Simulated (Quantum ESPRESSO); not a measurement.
# Simulated XPS, UPS and emission spectra of RbBr, part 8 of 16

What would valence photoemission of RbBr look like, and what sets its shape?

Quantum ESPRESSO 7.5; DFT, PBE, plane waves, ultrasoft GBRV pseudopotentials, scalar-relativistic (the session's first sound run).

So far. Step 5 (The base run: bands): On this path the gap is direct, 4.37 eV, with the valence top at Γ and the conduction bottom at Γ. Step 6 (With spin–orbit coupling: self-consistent run): The run ends at a pressure of 1.00 GPa.

The database entry behind the starting cell differs from later determinations by our own check (about 0.5 % short), so it need not match the best structure at ambient conditions.

## 9. With spin–orbit coupling: bands

Level of this step: DFT, PBE, plane waves, norm-conserving PseudoDojo pseudopotentials, with spin-orbit coupling (Quantum ESPRESSO).

The bands are solved at chosen points on the fixed potential.

The input, bands.in:

```
&control
  calculation = 'bands'
  prefix = 'pes'
  outdir = './tmp'
  pseudo_dir = './pp'
  verbosity = 'high'
/
&system
  ibrav = 0
  nat = 2
  ntyp = 2
  ecutwfc = 46.0
  ecutrho = 184.0
  occupations = 'smearing'
  nbnd = 32
  smearing = 'fd'
  degauss = 0.00147
  noncolin = .true.
  lspinorb = .true.
/
&electrons
  conv_thr = 1.2e-08
  mixing_beta = 0.5
  electron_maxstep = 120
  diago_full_acc = .true.
/
ATOMIC_SPECIES
Rb 85.4678 Rb.upf
Br 79.9040 Br.upf
CELL_PARAMETERS angstrom
 0.000000000 3.427000000 3.427000000
 3.427000000 0.000000000 3.427000000
 3.427000000 3.427000000 0.000000000
ATOMIC_POSITIONS crystal
Rb 0.000000000 0.000000000 0.000000000
Br 0.500000000 0.500000000 0.500000000
K_POINTS crystal
92
 0.00000000 0.00000000 0.00000000 1
 0.03333333 0.00000000 0.03333333 1
 0.06666667 0.00000000 0.06666667 1
 0.10000000 0.00000000 0.10000000 1
 0.13333333 0.00000000 0.13333333 1
 0.16666667 0.00000000 0.16666667 1
 ! [... 84 more points ...]
 0.50000000 0.01666667 0.51666667 1
 0.50000000 0.00000000 0.50000000 1
```

Started as:

```bash
> OMP_NUM_THREADS=1 mpirun -n 4 pw.x -nk 4 -in bands.in > bands.out
```

Output:

```text
[banner, memory and clock lines left out]
Program PWSCF v.7.5 starts

          URL

     Atomic positions and unit cell read from directory:
     ./tmp/pes.save/

     Message from routine setup:
     using ibrav=0 with symmetry is DISCOURAGED, use correct ibrav instead

     G-vector sticks info

     bravais-lattice index     =            0
     lattice parameter (alat)  =       9.1586  a.u.
     unit-cell volume          =     543.2114 (a.u.)^3
     number of atoms/cell      =            2
     number of atomic types    =            2
     number of electrons       =        16.00
     number of Kohn-Sham states=           32
     kinetic-energy cutoff     =      46.0000  Ry
     charge density cutoff     =     184.0000  Ry
     Exchange-correlation= PBE
                           (   1   4   3   4   0   0   0)
     Non magnetic calculation with spin-orbit

     celldm(1)=   9.158576  celldm(2)=   0.000000  celldm(3)=   0.000000
     celldm(4)=   0.000000  celldm(5)=   0.000000  celldm(6)=   0.000000

     crystal axes: (cart. coord. in units of alat)
               a(1) = (   0.000000   0.707107   0.707107 )
               a(2) = (   0.707107   0.000000   0.707107 )
               a(3) = (   0.707107   0.707107   0.000000 )

     reciprocal axes: (cart. coord. in units 2 pi/alat)
               b(1) = ( -0.707107  0.707107  0.707107 )
               b(2) = (  0.707107 -0.707107  0.707107 )
               b(3) = (  0.707107  0.707107 -0.707107 )

     PseudoPot. # 1 for Rb read from file:
     ./pp/Rb.upf
     Pseudo is Norm-conserving + core correction, Zval =  9.0
     Generated using ONCVPSP code by D. R. Hamann
     Using radial grid of 2308 points, 10 beta functions with:
                l(1) =   0
                l(2) =   0
                l(3) =   1
                l(4) =   1
                l(5) =   1
                l(6) =   1
                l(7) =   2
                l(8) =   2
                l(9) =   2
               l(10) =   2

     PseudoPot. # 2 for Br read from file:
     ./pp/Br.upf
     Pseudo is Norm-conserving + core correction, Zval =  7.0
     Generated using ONCVPSP code by D. R. Hamann
     Using radial grid of 1110 points, 10 beta functions with:
                l(1) =   0
                l(2) =   0
                l(3) =   1
                l(4) =   1
                l(5) =   1
                l(6) =   1
                l(7) =   2
                l(8) =   2
                l(9) =   2
               l(10) =   2

     atomic species   valence    mass     pseudopotential
     Rb                9.00    85.46780     Rb( 1.00)
     Br                7.00    79.90400     Br( 1.00)

     48 Sym. Ops., with inversion, found

                                    s                        frac. trans.

      isym =  1     identity

 cryst.   s( 1) = (     1          0          0      )
                  (     0          1          0      )
                  (     0          0          1      )

 cart.    s( 1) = (  1.0000000 -0.0000000  0.0000000 )
                  ( -0.0000000  1.0000000  0.0000000 )
                  ( -0.0000000  0.0000000  1.0000000 )

      isym =  2     180 deg rotation - cart. axis [0,0,1]

 cryst.   s( 2) = (     0          1         -1      )
                  (     1          0         -1      )
                  (     0          0         -1      )

 cart.    s( 2) = ( -1.0000000  0.0000000  0.0000000 )
                  (  0.0000000 -1.0000000  0.0000000 )
                  (  0.0000000 -0.0000000  1.0000000 )

      isym =  3     180 deg rotation - cart. axis [0,1,0]

 cryst.   s( 3) = (     0         -1          1      )
                  (     0         -1          0      )
                  (     1         -1          0      )

 cart.    s( 3) = ( -1.0000000 -0.0000000 -0.0000000 )
                  (  0.0000000  1.0000000 -0.0000000 )
                  (  0.0000000  0.0000000 -1.0000000 )

      isym =  4     180 deg rotation - cart. axis [1,0,0]

 cryst.   s( 4) = (    -1          0          0      )
                  (    -1          0          1      )
                  (    -1          1          0      )

 cart.    s( 4) = (  1.0000000  0.0000000 -0.0000000 )
                  ( -0.0000000 -1.0000000 -0.0000000 )
                  ( -0.0000000 -0.0000000 -1.0000000 )

      isym =  5     180 deg rotation - cart. axis [1,1,0]

 cryst.   s( 5) = (    -1          0          1      )
[...]
cart.    s( 5) = ( -0.0000000  1.0000000 -0.0000000 )
[...]
isym =  6     180 deg rotation - cart. axis [1,-1,0]

 cryst.   s( 6) = (     0         -1          0      )
[...]
cart.    s( 6) = (  0.0000000 -1.0000000 -0.0000000 )
[...]
isym =  7      90 deg rotation - cart. axis [0,0,-1]

 cryst.   s( 7) = (     0          1          0      )
[...]
cart.    s( 7) = (  0.0000000  1.0000000  0.0000000 )
[...]
isym =  8      90 deg rotation - cart. axis [0,0,1]

 cryst.   s( 8) = (     1          0         -1      )
[...]
cart.    s( 8) = ( -0.0000000 -1.0000000  0.0000000 )
[...]
isym =  9     180 deg rotation - cart. axis [1,0,1]

 cryst.   s( 9) = (    -1          1          0      )
[...]
cart.    s( 9) = (  0.0000000  0.0000000  1.0000000 )
[...]
isym = 10     180 deg rotation - cart. axis [-1,0,1]

 cryst.   s(10) = (     0          0         -1      )
[...]
cart.    s(10) = ( -0.0000000  0.0000000 -1.0000000 )
[...]
isym = 11      90 deg rotation - cart. axis [0,1,0]

 cryst.   s(11) = (     0          0          1      )
[...]
cart.    s(11) = ( -0.0000000 -0.0000000  1.0000000 )
[...]
isym = 12      90 deg rotation - cart. axis [0,-1,0]

 cryst.   s(12) = (     1         -1          0      )
[...]
cart.    s(12) = (  0.0000000 -0.0000000 -1.0000000 )
[...]
isym = 13     180 deg rotation - cart. axis [0,1,1]

 cryst.   s(13) = (     1          0          0      )
[...]
cart.    s(13) = ( -1.0000000  0.0000000 -0.0000000 )
[...]
isym = 14     180 deg rotation - cart. axis [0,1,-1]

 cryst.   s(14) = (    -1          0          0      )
[...]
cart.    s(14) = ( -1.0000000 -0.0000000  0.0000000 )
[...]
isym = 15      90 deg rotation - cart. axis [-1,0,0]

 cryst.   s(15) = (     0         -1          1      )
[...]
cart.    s(15) = (  1.0000000 -0.0000000 -0.0000000 )
[...]
k(   88) = (   0.5000000   0.0666667   0.5666667), wk =   0.0108696
        k(   89) = (   0.5000000   0.0500000   0.5500000), wk =   0.0108696
        k(   90) = (   0.5000000   0.0333333   0.5333333), wk =   0.0108696
        k(   91) = (   0.5000000   0.0166667   0.5166667), wk =   0.0108696
        k(   92) = (   0.5000000   0.0000000   0.5000000), wk =   0.0108696

     Dense  grid:    22995 G-vectors     FFT dimensions: (  40,  40,  40)

     Dynamical RAM for                 wfc:       2.79 MB

     Dynamical RAM for     wfc (w. buffer):       2.79 MB

     Dynamical RAM for           str. fact:       0.70 MB

     Dynamical RAM for           local pot:       0.00 MB

     Dynamical RAM for          nlocal pot:       2.97 MB

     Dynamical RAM for                qrad:       5.71 MB

     Dynamical RAM for          rho,v,vnew:      10.07 MB

     Dynamical RAM for           G-vectors:       1.49 MB

     Dynamical RAM for          h,s,v(r/c):       0.19 MB

     Dynamical RAM for          <psi|beta>:       0.07 MB

     Dynamical RAM for                 psi:       5.59 MB

     Dynamical RAM for                hpsi:       5.59 MB

     Dynamical RAM for      wfcinit/wfcrot:       4.22 MB

     The potential is recalculated from file :
     ./tmp/pes.save/charge-density

     Starting wfcs are   18 randomized atomic wfcs +   14 random wfcs

     Band Structure Calculation
     Davidson diagonalization with overlap

     Computing kpt #:     1  of    23 on this pool
     c_bands:  2 eigenvalues not converged

     Computing kpt #:     2  of    23 on this pool

     Computing kpt #:     3  of    23 on this pool

     Computing kpt #:     4  of    23 on this pool

     Computing kpt #:     5  of    23 on this pool

     Computing kpt #:     6  of    23 on this pool

     Computing kpt #:     7  of    23 on this pool

     Computing kpt #:     8  of    23 on this pool

     Computing kpt #:     9  of    23 on this pool

     Computing kpt #:    10  of    23 on this pool

     Computing kpt #:    11  of    23 on this pool

     Computing kpt #:    12  of    23 on this pool

     Computing kpt #:    13  of    23 on this pool

     Computing kpt #:    14  of    23 on this pool

     Computing kpt #:    15  of    23 on this pool

     Computing kpt #:    16  of    23 on this pool

     Computing kpt #:    17  of    23 on this pool

     Computing kpt #:    18  of    23 on this pool

     Computing kpt #:    19  of    23 on this pool

     Computing kpt #:    20  of    23 on this pool

     Computing kpt #:    21  of    23 on this pool

     Computing kpt #:    22  of    23 on this pool

     Computing kpt #:    23  of    23 on this pool

     ethr =  7.50E-11,  avg # of iterations = 60.1

     End of band structure calculation

          k = 0.0000 0.0000 0.0000 (  2837 PWs)   bands (ev):

   -23.1399 -23.1399 -10.9080 -10.9080  -7.8149  -7.8149  -6.9379  -6.9379
    -6.9379  -6.9379   0.9339   0.9339   1.4310   1.4310   1.4310   1.4310
     5.6336   5.6336   8.5480   8.5480   8.5480   8.5480   8.5625   8.5625
     9.4423   9.4423   9.4423   9.4423  12.2472  12.2472  17.0894  17.0894

          k = 0.0000 0.0471-0.0000 (  2822 PWs)   bands (ev):

   -23.1398 -23.1398 -10.9086 -10.9086  -7.8147  -7.8147  -6.9387  -6.9387
    -6.9369  -6.9369   0.9247   0.9247   1.4124   1.4124   1.4283   1.4283
     5.6715   5.6715   8.5188   8.5188   8.5762   8.5762   8.5872   8.5872
     9.4511   9.4511   9.4784   9.4784  12.3065  12.3065  16.7443  16.7443

          k = 0.0000 0.0943-0.0000 (  2822 PWs)   bands (ev):

   -23.1394 -23.1394 -10.9104 -10.9104  -7.8141  -7.8141  -6.9412  -6.9412
    -6.9341  -6.9341   0.8966   0.8966   1.3629   1.3629   1.4204   1.4204
     5.7796   5.7796   8.4257   8.4257   8.6602   8.6602   8.6727   8.6727
     9.4774   9.4774   9.5851   9.5851  12.4776  12.4776  16.3144  16.3144

          k =-0.0000 0.1414 0.0000 (  2826 PWs)   bands (ev):

   -23.1387 -23.1387 -10.9127 -10.9127  -7.8138  -7.8138  -6.9452  -6.9452
    -6.9308  -6.9308   0.8488   0.8488   1.2981   1.2981   1.4081   1.4081
     5.9437   5.9437   8.2876   8.2876   8.7987   8.7987   8.8142   8.8142
     9.5207   9.5207   9.7576   9.7576  12.7446  12.7446  15.8761  15.8761

          k =-0.0000 0.1886 0.0000 (  2826 PWs)   bands (ev):

[...]
k = 0.0000 0.2357-0.0000 (  2842 PWs)   bands (ev):

[...]
k =-0.0000 0.2828 0.0000 (  2858 PWs)   bands (ev):

[...]
k =-0.0000 0.3300 0.0000 (  2866 PWs)   bands (ev):

[...]
k = 0.0000 0.3771-0.0000 (  2858 PWs)   bands (ev):

[...]
k = 0.0000 0.4243-0.0000 (  2862 PWs)   bands (ev):

[...]
k = 0.0000 0.4714-0.0000 (  2854 PWs)   bands (ev):

[...]
k =-0.0000 0.5185 0.0000 (  2862 PWs)   bands (ev):

[...]
k =-0.0000 0.5657 0.0000 (  2854 PWs)   bands (ev):

[...]
k =-0.0000 0.6128 0.0000 (  2866 PWs)   bands (ev):

[...]
k = 0.0000 0.6600-0.0000 (  2862 PWs)   bands (ev):

[...]
k = 0.0000 0.7071 0.0000 (  2874 PWs)   bands (ev):

[...]
k = 0.0118 0.7071 0.0118 (  2874 PWs)   bands (ev):

[...]
k = 0.0236 0.7071 0.0236 (  2874 PWs)   bands (ev):

[...]
k = 0.0354 0.7071 0.0354 (  2864 PWs)   bands (ev):

[...]
k = 0.0471 0.7071 0.0471 (  2872 PWs)   bands (ev):

[...]
k = 0.0589 0.7071 0.0589 (  2876 PWs)   bands (ev):

[...]
k = 0.0707 0.7071 0.0707 (  2868 PWs)   bands (ev):

[...]
k = 0.0825 0.7071 0.0825 (  2862 PWs)   bands (ev):

[...]
k = 0.0943 0.7071 0.0943 (  2862 PWs)   bands (ev):

[...]
k = 0.1061 0.7071 0.1061 (  2864 PWs)   bands (ev):

[...]
k = 0.1179 0.7071 0.1179 (  2870 PWs)   bands (ev):

[...]
k = 0.1296 0.7071 0.1296 (  2866 PWs)   bands (ev):

[...]
k = 0.1414 0.7071 0.1414 (  2866 PWs)   bands (ev):

[...]
k = 0.1532 0.7071 0.1532 (  2866 PWs)   bands (ev):

[...]
k = 0.1650 0.7071 0.1650 (  2862 PWs)   bands (ev):

[...]
k = 0.4596 0.4596-0.0000 (  2872 PWs)   bands (ev):

[...]
k = 0.4243 0.4243-0.0000 (  2870 PWs)   bands (ev):

[...]
k = 0.2121 0.2121-0.0000 (  2846 PWs)   bands (ev):

[...]
k = 0.1414 0.1414 0.0000 (  2838 PWs)   bands (ev):

[...]
k = 0.1061 0.1061-0.0000 (  2824 PWs)   bands (ev):

[...]
k = 0.0707 0.0707 0.0000 (  2815 PWs)   bands (ev):

[...]
k = 0.0354 0.0354 0.0000 (  2823 PWs)   bands (ev):

[...]
k = 0.0000 0.0000 0.0000 (  2837 PWs)   bands (ev):

[...]
k = 0.0236 0.0236 0.0236 (  2822 PWs)   bands (ev):

[...]
k = 0.0471 0.0471 0.0471 (  2816 PWs)   bands (ev):

[...]
k = 0.0707 0.0707 0.0707 (  2821 PWs)   bands (ev):

   -23.1390 -23.1390 -10.9123 -10.9123  -7.8132  -7.8132  -6.9387  -6.9387
    -6.9356  -6.9356   0.8725   0.8725   1.3342   1.3342   1.3923   1.3923
     5.8814   5.8814   8.4837   8.4837   8.6683   8.6683   8.6769   8.6769
     9.5891   9.5891   9.5954   9.5954  12.6327  12.6327  15.8604  15.8604

          k = 0.0943 0.0943 0.0943 (  2824 PWs)   bands (ev):

   -23.1384 -23.1384 -10.9154 -10.9154  -7.8120  -7.8120  -6.9392  -6.9392
    -6.9339  -6.9339   0.8252   0.8252   1.2720   1.2720   1.3644   1.3644
     6.0600   6.0600   8.4480   8.4480   8.7607   8.7607   8.7681   8.7681
     9.7007   9.7007   9.7117   9.7117  12.9101  12.9101  15.3822  15.3822

[... further rows ...]
```

The job ended after 26 s (4 MPI ranks of AMD EPYC 9B45 (Zen 5), shared host; 1.7 min of CPU time).

Numbers from this step:

```
gap on the path              : 4.203 eV
least direct gap on the path : 4.203 eV
valence top on path          : -1.00e-4 eV
```

Electronic bands along the path, in eV, zero at the valence-band maximum; v1 is the highest filled band, c1 the lowest empty one:

| point | v4 | v3 | v2 | v1 | c1 | c2 | c3 | c4 |
| --- | --- | --- | --- | --- | --- | --- | --- | --- |
| Γ | 0.00 | 0.00 | 0.00 | 0.00 | 4.20 | 4.20 | 7.12 | 7.12 |
| X | -0.37 | -0.37 | -0.16 | -0.16 | 5.45 | 5.45 | 6.97 | 6.97 |
| U | -0.49 | -0.49 | -0.33 | -0.33 | 6.18 | 6.18 | 7.95 | 7.95 |
| jump to K | -0.49 | -0.49 | -0.33 | -0.33 | 6.18 | 6.18 | 7.95 | 7.95 |
| Γ | 0.00 | 0.00 | 0.00 | 0.00 | 4.20 | 4.20 | 7.12 | 7.12 |
| L | -0.60 | -0.60 | -0.37 | -0.37 | 6.65 | 6.65 | 7.56 | 7.56 |
| W | -0.45 | -0.45 | -0.39 | -0.39 | 6.91 | 6.91 | 6.94 | 6.94 |
| X | -0.37 | -0.37 | -0.16 | -0.16 | 5.45 | 5.45 | 6.97 | 6.97 |

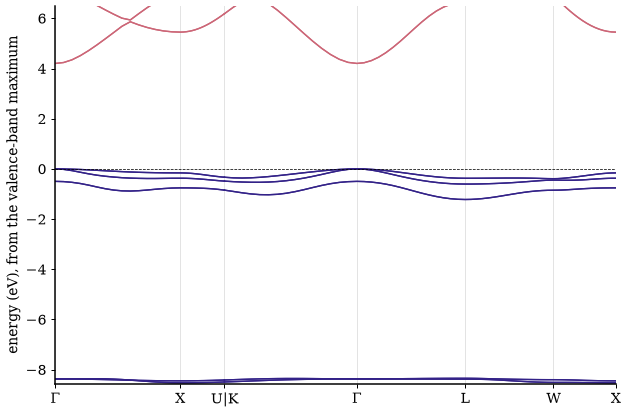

Electronic bands along the path; lines of filled and empty bands in two colours.

The two runs compared:

| quantity | this run | base run | difference |
| --- | --- | --- | --- |
| gap on the path (eV) | 4.2026 | 4.3651 | -0.162 |
| least direct gap on the path (eV) | 4.2026 | 4.3651 | -0.162 |

The two runs differ clearly in the gap on the path: 4.20 eV against 4.37 eV.

(Part 8 of 16 ends here.)

[Logs are printed without paths, hosts, clocks, repeated set-up lines and the standing remarks that a program may print on its own settings, such as how far it seeks lower states.]

[Hosts, paths, dates, database ids (printed as entryN), source tags and the programs' standing remarks are cut or masked in the printed files.]

[Maps of the electrostatic potential energy from the unnamed code leave out the sawtooth potential of an applied field or a dipole correction, so their vacuum need not be flat; work functions include it.]

[Peak lists hold at most the 14 tallest peaks of each spectrum; further lines can be left out.]
